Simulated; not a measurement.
**CO$_{2}$: field-gradient calculation (part 1 of 2)**

System: CO$_{2}$ (R-3c, 24 atoms in the cell).
Method: DFT, r2SCAN, plane-wave PAW, default files, scalar-relativistic, no spin polarisation.

The structure derives from a Materials Project entry. It belongs to a series of runs on one base structure; here: functional r2SCAN. Figures and captions count atoms from 1; the log counts them from 0 in places.

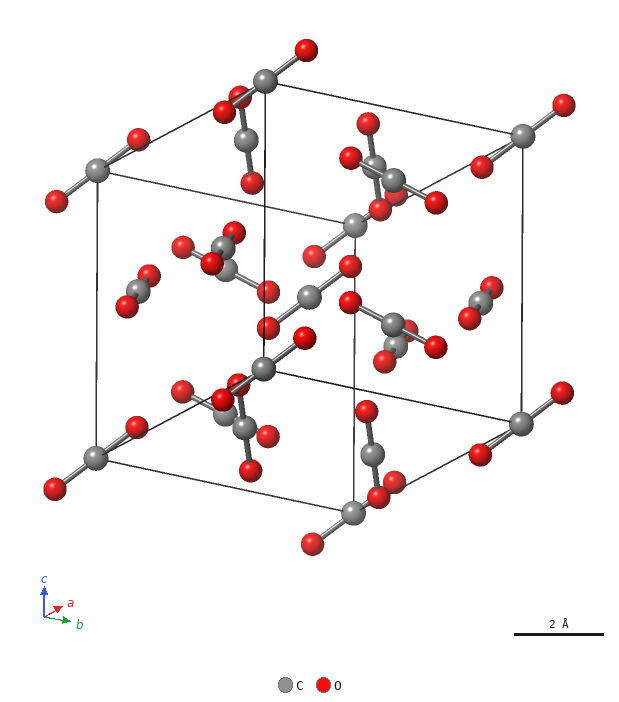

Fig. 1: The input geometry (ball-and-stick view of the cell of the calculation, seen at an oblique angle). Near neighbours in the crystal (not all of them lie inside the picture): C has 2 O at 1.17 Å; O has 1 C at 1.17 Å.

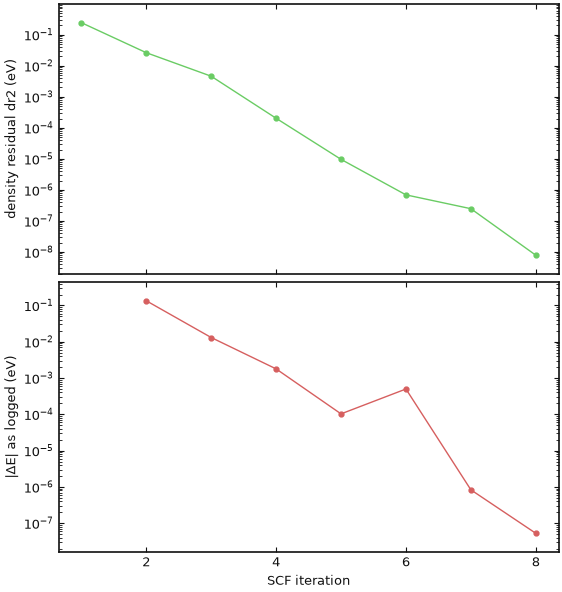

Fig. 2: Convergence of the self-consistent field: density residual dr2 and size of the energy change against the SCF iteration. The residual falls at every step.

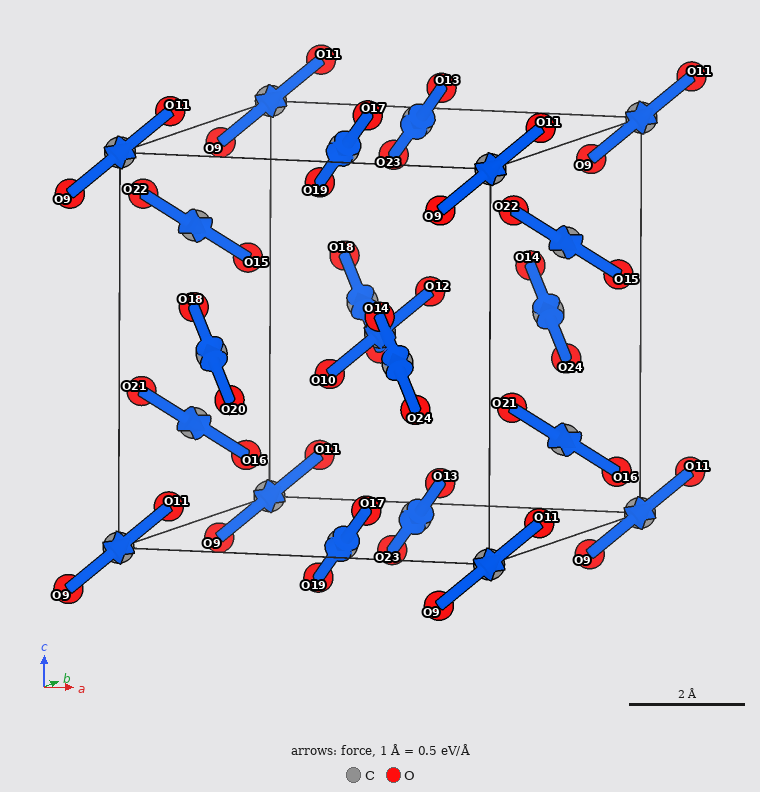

Fig. 3: Forces on the atoms as blue arrows (ball-and-stick view of the cell of the calculation, seen slightly off an axis; atoms are numbered from 1 in the order of the input); the smallest are left out. The largest act on O9, O10, O11, O12 (0.73 eV/Å); O13, O14, O15, O16, O17, O18 and 6 more (0.72 eV/Å). The geometry is not a stationary point of this energy.

These pictures come from the run below.

**Input file**
```yaml
crystal:
  lattice:
    - [4.8917483997, 2.8242522554, 4.0518269967]
    - [-4.8917483997, 2.8242522554, 4.0518269967]
    - [0.0, -5.6485045107, 4.0518269967]
  atoms:
    - { symbol: C, position: [0.0, 0.0, 0.0] }
    - { symbol: C, position: [0.5, 0.5, 0.5] }
    - { symbol: C, position: [0.49788254, 0.75, 0.00211746] }
    - { symbol: C, position: [0.75, 0.00211746, 0.49788254] }
    - { symbol: C, position: [0.00211746, 0.49788254, 0.75] }
    - { symbol: C, position: [0.99788254, 0.50211746, 0.25] }
    - { symbol: C, position: [0.50211746, 0.25, 0.99788254] }
    - { symbol: C, position: [0.25, 0.99788254, 0.50211746] }
    - { symbol: O, position: [0.90400767, 0.90400767, 0.90400767] }
    - { symbol: O, position: [0.40400767, 0.40400767, 0.40400767] }
    - { symbol: O, position: [0.09599233, 0.09599233, 0.09599233] }
    - { symbol: O, position: [0.59599233, 0.59599233, 0.59599233] }
    - { symbol: O, position: [0.59855696, 0.66029429, 0.10287958] }
    - { symbol: O, position: [0.66029429, 0.10287958, 0.59855696] }
    - { symbol: O, position: [0.10287958, 0.59855696, 0.66029429] }
    - { symbol: O, position: [0.09855696, 0.60287958, 0.16029429] }
    - { symbol: O, position: [0.60287958, 0.16029429, 0.09855696] }
    - { symbol: O, position: [0.16029429, 0.09855696, 0.60287958] }
    - { symbol: O, position: [0.40144304, 0.33970571, 0.89712042] }
    - { symbol: O, position: [0.33970571, 0.89712042, 0.40144304] }
    - { symbol: O, position: [0.89712042, 0.40144304, 0.33970571] }
    - { symbol: O, position: [0.90144304, 0.39712042, 0.83970571] }
    - { symbol: O, position: [0.39712042, 0.83970571, 0.90144304] }
    - { symbol: O, position: [0.83970571, 0.90144304, 0.39712042] }
kpoints:
  mp_grid: { grid: [4, 4, 4] }
scf:
  occupations: { method: fermi_dirac, width: 0.01 }
hamiltonian:
  xc: r2scan
  pseudopotentials: { kind: paw }
output:
  forces: true
  stress: true
  populations: true
  efg: { quadrupole_moments_barn: { O: -0.02558 }, contact_densities: true }
```

Command:
```bash
dft run input.yaml --threads 4 --pin off --max-ram 8192MiB --backend cpu --events-out ev --progress --plain --runs-dir out
```

**The program's output**
```
Engine: dft, aarch64-unknown-linux-gnu
Pseudopotentials: kind: paw
Pseudopotential: C, paw, valence charge 4, recommended cutoff 500 eV (meta_gga), C.paw
Pseudopotential: O, paw, valence charge 6, recommended cutoff 500 eV (meta_gga), O.paw
Functional definition: r2SCAN
  parameter k0 = 0.174
  parameter k1 = 0.065
  parameter a1 = 4.9479
  exchange = r2scan_x(k0 = k0, k1 = k1, a1 = a1)
  correlation = r2scan_c
Crystal: 24 atoms, lattice volume = 335.869 Å³
Basis set: ecut = 500 eV, 8499 PW (Γ), exchange–correlation on 216×216×216 points (64 copies of the dense FFT grid, shifted against one another)
Bands: 88, of which v1, the nominal top of the filled ones, is band 64 counted from 1 (63 counted from 0)
Symmetry: 12 space group operations
Space group: R-3c (ITA 167), of the structure as read, at distance tolerance 7.0e-5 Å
k-points: 13 of 64
Non-local potential: C, projectors of the file, l = 0: 2, l = 1: 2, l = 2: 1
Non-local potential: O, projectors of the file, l = 0: 2, l = 1: 2, l = 2: 1
PAW form: soft (Blöchl's): semilocal exchange-correlation on the pseudo side does not see the compensation charge
PAW frozen core: C, regenerated for the run's functional (the file was generated under x = pbe(κ = 0.804, μ = 0.2195149727645171), c = pbe(β = 0.06672455060314922))
PAW frozen core: O, regenerated for the run's functional (the file was generated under x = pbe(κ = 0.804, μ = 0.2195149727645171), c = pbe(β = 0.06672455060314922))
PAW one-centre angular grid: C, 302 points (default); XC on 239 of its mesh's 2573 points in the sphere
PAW one-centre angular grid: O, 302 points (default); XC on 160 Gauss nodes
Initial density: superposition of atomic densities (neutral atoms: chi_scale 0, normalization atom), corrected by the library's trained network
Initial wavefunctions: pseudopotential atomic-orbital guess
Functional: x = r2scan, c = r2scan; τ floored in thin density (d = 2e-4 eV/Å³)
SCF iter   1: F=—  HF=-11101.420896 eV  |F-HF|=—  |Δ(HF+E_count)|=         —  Δρ=9.55e-3  dr2=2.45e-1  dr2_τ=3.90e0  ethr=1.77e-3  ⟨swp⟩=5.9  Hψ=4832  notcnv=0  defer=50
preconditioner: auto → Resta (q_TF=auto, 2.323 Å⁻¹)  ε∞=2.8  [insulator: Δε(μ)=7.308 eV  Ē_g=17.128 eV  σ=0.010 eV  W_gap=1.00  n_scr=80 (ndim 8)  ℏωp=22.9 eV  f_vac=0.146  D(μ)=0.00/eV (n_scr^D=0)  ε∞_Penn≈2.8]
SCF iter   2: F=—  HF=-11101.555719 eV  |F-HF|=—  |Δ(HF+E_count)|=   1.35e-1  Δρ=4.75e-3  dr2=2.64e-2  dr2_τ=1.10e-2  ethr=1.91e-4  ⟨swp⟩=2.0  Hψ=2160  notcnv=0  defer=206
SCF iter   3: F=—  HF=-11101.542593 eV  |F-HF|=—  |Δ(HF+E_count)|=   1.31e-2  Δρ=1.59e-3  dr2=4.61e-3  dr2_τ=8.31e-4  ethr=2.07e-5  ⟨swp⟩=2.8  Hψ=1762  notcnv=0  defer=206
SCF iter   4: F=—  HF=-11101.540805 eV  |F-HF|=—  |Δ(HF+E_count)|=   1.79e-3  Δρ=3.63e-4  dr2=2.04e-4  dr2_τ=2.90e-5  ethr=3.60e-6  ⟨swp⟩=2.0  Hψ=1746  notcnv=0  defer=206
SCF iter   5: F=—  HF=-11101.540908 eV  |F-HF|=—  |Δ(HF+E_count)|=   1.03e-4  Δρ=5.96e-5  dr2=9.68e-6  dr2_τ=1.81e-6  ethr=1.59e-7  ⟨swp⟩=2.5  Hψ=1878  notcnv=0  defer=206
SCF iter   6: F=—  HF=-11101.541408 eV  |F-HF|=—  |Δ(HF+E_count)|=   4.99e-4  Δρ=1.73e-5  dr2=6.95e-7  dr2_τ=5.95e-8  ethr=7.56e-9  ⟨swp⟩=2.3  Hψ=1874  notcnv=0  defer=206
SCF iter   7: F=—  HF=-11101.541408 eV  |F-HF|=—  |Δ(HF+E_count)|=   8.31e-7  Δρ=9.88e-6  dr2=2.49e-7  dr2_τ=3.66e-8  ethr=7.81e-11  ⟨swp⟩=12.1  Hψ=6233  notcnv=0
SCF iter   8: F=-11101.541408 eV  HF=-11101.541408 eV  |F-HF|=1.77e-9  |Δ(HF+E_count)|=   5.26e-8  Δρ=2.10e-6  dr2=7.91e-9  dr2_τ=1.18e-9  ethr=7.81e-11  ⟨swp⟩=4.0  Hψ=3526  notcnv=0
SCF 1 converged in 8 iterations: F = -11101.541408 eV  dr2 = 7.91e-9
  greatest PAW one-centre occupation: 0.890 electrons in one spin orbital (limit 2), on the O atom at site 22 (counted from 0), in its partial waves of l = 0
SCF converged after 8 iterations
Free energy (F): -11101.541408 eV
Harris-Foulkes:  -11101.541408 eV  (|F-HF|=1.77e-9)
Internal energy: -11101.541408 eV  (E = F + TS)
E sigma→0 (E₀):  -11101.541408 eV
Fermi energy:    1.573922 eV
--- Per-component energies (eV) ---
  E_band       = -1249.318238
  E_kinetic    = 3490.908652
  E_local      = -9288.793598  (includes V_loc(G=0)·N_el)
  E_nonlocal   = 987.144600
  E_hartree    = 3118.479852
  E_xc         = -1514.407193
  E_vxc        = -2177.553614  (∫ρ·V_xc dr)
  E_paw        = -3368.966811  (= ΣΔE_a)
  E_vpaw       = -648.603858  (= ΣTr[D̂ρ^β])
  E_aug_tail   = 0.016512  (compensation charges beyond the density's cutoff)
  E_vtau       = 150.603780  (kinetic-family band-sum trace: ∫τ·v_τ [+ j·A + Jᵃ·Aᵃ] dr)
  E_ewald      = -4525.214178
  E_core_change = -0.709245  (= ΣΔE_core)
  E_smearing   = -0.000000  (= −TS)
  E_closure    = 0.000000  (closes the sum)
  Σ components = -11101.541408   (vs F -11101.541408, Δ=0.00e0)
--- Forces (eV/Å), atoms counted from 1 ---
  atom   1  C      0.00000000     0.00000000     0.00000000
  atom   2  C      0.00000000     0.00000000    -0.00000000
  atom   3  C     -0.00908272    -0.01573173     0.00000000
  atom   4  C     -0.00908272     0.01573173    -0.00000000
  atom   5  C      0.01816544     0.00000000     0.00000000
  atom   6  C     -0.01816544    -0.00000000     0.00000000
  atom   7  C      0.00908272     0.01573173    -0.00000000
  atom   8  C      0.00908272    -0.01573173     0.00000000
  atom   9  O     -0.00000000     0.00000000     0.72813519
  atom  10  O      0.00000000     0.00000000     0.72813519
  atom  11  O     -0.00000000    -0.00000000    -0.72813519
  atom  12  O     -0.00000000    -0.00000000    -0.72813519
  atom  13  O     -0.57206967     0.33509624    -0.27051732
  atom  14  O      0.57623670     0.32787875    -0.27051732
  atom  15  O     -0.00416702    -0.66297499    -0.27051732
  atom  16  O      0.00416702    -0.66297499    -0.27051732
  atom  17  O     -0.57623670     0.32787875    -0.27051732
  atom  18  O      0.57206967     0.33509624    -0.27051732
  atom  19  O      0.57206967    -0.33509624     0.27051732
  atom  20  O     -0.57623670    -0.32787875     0.27051732
  atom  21  O      0.00416702     0.66297499     0.27051732
  atom  22  O     -0.00416702     0.66297499     0.27051732
  atom  23  O      0.57623670    -0.32787875     0.27051732
  atom  24  O     -0.57206967    -0.33509624     0.27051732
  max |Σ_I F_I| component: 1.11e-16 eV/Å
--- Stress (GPa, compression-positive) ---
       -1.608930      -0.000000      -0.000000
       -0.000000      -1.608930      -0.000000
       -0.000000      -0.000000      -1.915734
  P = ⅓ Tr σ = -1.7112 GPa (-17.112 kbar)
```

The run behind this (24 atoms in its input) took 19 s of wall time on 4 threads of Arm Neoverse V2, with a peak memory of 1.8 GiB. The host was shared, so the time is rough. The program was a development build.
